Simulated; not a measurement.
# MoSi₂: electron bands

MoSi₂, tetragonal, space group I4/mmm (No. 139); a = 3.200 Å and c = 7.861 Å. The plot shows bands calculated with the PBE functional (a plane-wave cutoff of 420 eV and 16 × 16 × 16 k-points). Dots are the computed points. Zero is the Fermi level.

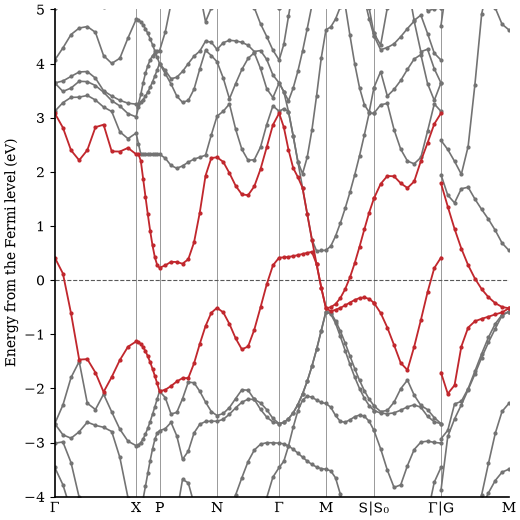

There is no gap: two bands pass through the Fermi level on the path. The lowest of them runs from −2.10 eV between G and M (about 10 % of the way from G) to 0.52 eV between M and Γ (about 30 % of the way from M). Another, higher up, runs from −0.52 eV at M to 3.08 eV at Γ. The run leaves out spin–orbit coupling, which splits some of these bands by up to a few tenths of an eV.

Measured cost: 33 s on 2 threads of Arm Neoverse V1, shared host (SCF, bands and DOS, PBE, Si2Mo, 3 atoms, k-mesh 16×16×16, cutoff 420 eV, dense mesh 28×28×28).
